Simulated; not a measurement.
**BSiCl+ (doublet): correlated methods under varied settings**

What do other methods and options give for BSiCl+ (doublet) at this geometry, and how long do they take?

Program: an electronic-structure code, Gaussian basis. Level of theory: the settings change from run to run. These are calculated values, not measurements.

27 further runs of the same task are left out: 1 for a known fault of the program, 16 that didn't finish, 10 set aside as unsound or not needed.

## (1) What is computed

The geometry is a PBE0/def2-TZVP stationary point (not a proven minimum) of the parent state, kept for this charge and spin.

3 atoms, charge 1, spin multiplicity 2.

Atoms are counted from 1 here; the program's logs count them from 0.

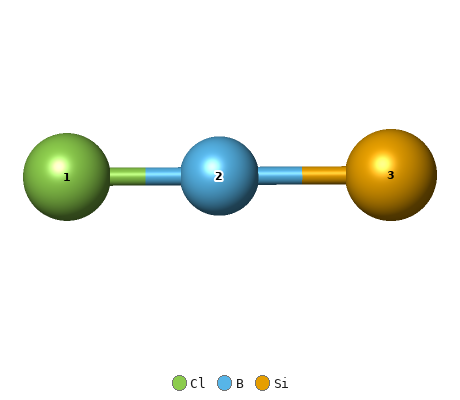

The structure; chlorine green, boron blue, silicon amber; atoms are numbered from 1 in the order of the file.

## (2) BCCD(T) on UHF/cc-pVDZ

The input, in.yaml:

```yaml
crystal:
  periodic: [false, false, false]
  atoms:
    - {symbol: Cl, position_ang: [0.000000, 0.000000, 1.755629]}
    - {symbol: B, position_ang: [0.000000, 0.000000, 0.070266]}
    - {symbol: Si, position_ang: [0.000000, 0.000000, -1.825895]}
basis:
  gaussian: {orbitals: cc-pVDZ}
total_charge: 1
magnetization: {spin_polarized: true, initial_magnetization: 1}
hamiltonian: {pseudopotentials: {relativity: none}}
correlation: {method: bccd_t, electrons: valence}
accuracy: high
```

The run is started by

```console
$ dft run in.yaml --threads 1 --pin off --events-out ev --progress --plain --max-ram 2393MiB
```

Standard output, cut to the lines that bear on the results:

```text
Functional definition: HF
  name "HF"
  cite "Fock, Z. Phys. 61, 126 (1930) doi:10.1007/BF01340294"
  parent pbe
[...]
992 factors; integrals over basis functions are off by at most 3.7e-9 eV
[...]
mean field -21028.53898162 eV, -772.7845539187 hartree, gradient 2.3e-8 eV, S^2 1.032681; 12 other end points of the search recorded, 0 dependent functions left out
determinant -21028.53898162 eV, -772.7845539187 hartree, with singles and doubles -21036.22971109 eV, -773.0671830139 hartree
determinant -21026.98670031 eV, -772.7275086329 hartree, with singles and doubles -21034.53844817 eV, -773.0050302480 hartree
determinant -21026.75133031 eV, -772.7188589449 hartree, with singles and doubles -21034.42207778 eV, -773.0007537151 hartree
determinant -21026.15981974 eV, -772.6971213323 hartree, with singles and doubles -21033.84094594 eV, -772.9793975139 hartree
11 core orbitals not correlated: weight in the atoms' cores, before any rotation towards them, 1.000 or more for the frozen orbitals, at most 0.000 for the correlated occupied ones
reference -21028.53898162 eV, -772.7845539187 hartree; 7, 6 occupied and 32, 33 virtual orbitals, 992 factors
second order -6.58972070 eV of doubles, -0.00000000 eV of singles
cycle   1  -7.71775131 eV  change   -2.7e-2 eV  update   2.7e-2
[...]
cycle  32  -7.72241114 eV  change   2.9e-10 eV  update   1.3e-9
perturbative correction -0.31832171 eV, -0.0116981070 hartree
Total energy: -21036.57971446 eV, -773.0800454007 hartree
```

Wall time 57 s (1 thread of Intel Xeon at 2.50GHz, shared host).

From the report: ⟨S²⟩ of the determinant 1.033 (pure doublet: 0.75); correlation -8.0407 eV; largest double amplitude 0.08.

## (3) BCCD(T) on ROHF/cc-pVDZ

The input, in.yaml:

```yaml
crystal:
  periodic: [false, false, false]
  atoms:
    - {symbol: Cl, position_ang: [0.000000, 0.000000, 1.755629]}
    - {symbol: B, position_ang: [0.000000, 0.000000, 0.070266]}
    - {symbol: Si, position_ang: [0.000000, 0.000000, -1.825895]}
basis:
  gaussian: {orbitals: cc-pVDZ}
total_charge: 1
magnetization: {spin_polarized: false, initial_magnetization: 1}
hamiltonian: {pseudopotentials: {relativity: scalar}}
correlation: {method: bccd_t, electrons: outside_noble_gas}
scf: {lower_state_search: full}
```

Launched as before.

Standard output, cut to the lines that bear on the results:

```text
Functional definition: HF
  name "HF"
  cite "Fock, Z. Phys. 61, 126 (1930) doi:10.1007/BF01340294"
  parent pbe
[...]
511 factors; integrals over basis functions are off by at most 1.1e-3 eV
[...]
mean field -21077.21694584 eV, -774.5734361089 hartree, gradient 1.0e-6 eV, S^2 0.750000; 8 other end points of the search recorded, 0 dependent functions left out
[...]
determinant -21077.21694584 eV, -774.5734361089 hartree, with singles and doubles -21085.07602595 eV, -774.8622519758 hartree
determinant -21074.61949157 eV, -774.4779814250 hartree, with singles and doubles -21082.63765320 eV, -774.7726434302 hartree
11 core orbitals not correlated: weight in the atoms' cores, before any rotation towards them, 1.000 or more for the frozen orbitals, at most 0.000 for the correlated occupied ones
reference -21077.21694584 eV, -774.5734361089 hartree; 7, 6 occupied and 32, 33 virtual orbitals, 511 factors
second order -6.80430274 eV of doubles, -0.04100969 eV of singles
cycle   1  -7.83749602 eV  change    2.2e-2 eV  update   1.5e-2
[...]
cycle   9  -7.83586034 eV  change    5.0e-7 eV  update   6.9e-6
perturbative correction -0.31897206 eV, -0.0117220070 hartree
Total energy: -21085.37177825 eV, -774.8731206722 hartree
Relativity: scalar
```

It took 20 s on 1 thread of Intel Xeon at 2.50GHz, shared host.

From the report: correlation -8.1548 eV; largest double amplitude 0.08.

## (4) CISD/cc-pVTZ

The input, in.yaml:

```yaml
crystal:
  periodic: [false, false, false]
  atoms:
    - {symbol: Cl, position_ang: [0.000000, 0.000000, 1.755629]}
    - {symbol: B, position_ang: [0.000000, 0.000000, 0.070266]}
    - {symbol: Si, position_ang: [0.000000, 0.000000, -1.825895]}
basis:
  gaussian: {orbitals: cc-pVTZ}
total_charge: 1
magnetization: {spin_polarized: false, initial_magnetization: 1}
correlation: {active_space: {ras: {orbitals: [6, 1, 80], electrons: 13, max_holes: 2, max_particles: 2}, fixed_orbitals: true}}
```

The command is unchanged.

Standard output:

```text
Functional definition: HF
  name "HF"
  cite "Fock, Z. Phys. 61, 126 (1930) doi:10.1007/BF01340294"
  parent pbe
  exchange = exact_x
  correlation = 0
589 factors; integrals over basis functions are off by at most 1.3e-3 eV
mean field evaluation 1: about -21026.7899 eV, gradient 2.3e1 eV
mean field evaluation 2: about -21026.7954 eV, gradient 2.3e1 eV
mean field evaluation 4: about -21029.1986 eV, gradient 2.8e0 eV
mean field evaluation 8: about -21029.2475 eV, gradient 8.0e-4 eV
mean field evaluation 16: about -21023.0545 eV, gradient 5.7e-1 eV
mean field evaluation 32: about -21023.5384 eV, gradient 3.4e0 eV
mean field evaluation 64: about -21029.2475 eV, gradient 4.6e-6 eV
mean field -21029.24753006 eV, -772.8105925939 hartree, gradient 4.6e-6 eV, S^2 0.750000; 4 other end points of the search recorded, 0 dependent functions left out
reference -21029.24753006 eV, -772.8105925939 hartree; 18, 17 occupied and 80, 81 virtual orbitals, 589 factors
state -21038.04446202 eV, -773.1338738804 hartree
Total energy: -21038.04446202 eV, -773.1338738804 hartree
```

It took 1.8 min on 1 thread of Intel Xeon at 2.50GHz, shared host; peak memory 0.39 GiB.

From the report: 157,963 determinants.

## (5) The runs in one table

```csv
level,correlated,functions,energy (eV),time
BCCD(T) on UHF/cc-pVDZ,valence,50,-21036.5797,57 s
BCCD(T) on ROHF/cc-pVDZ (relativity set),outside noble gas,50,-21085.3718,20 s
CISD/cc-pVTZ,outside noble gas,98,-21038.0445,1.8 min
```

## (6) Summary of results

| quantity | value |
| --- | --- |
| runs | 3 |
| quickest | BCCD(T) on ROHF/cc-pVDZ (relativity set), 20 s |
| slowest | CISD/cc-pVTZ, 1.8 min |

**Reading.** Total energies in different bases, with other cores or another treatment of relativity can't be set against each other. CISD/cc-pVTZ took 5 times as long as BCCD(T) on ROHF/cc-pVDZ (relativity set); the jobs differ in more than the method.
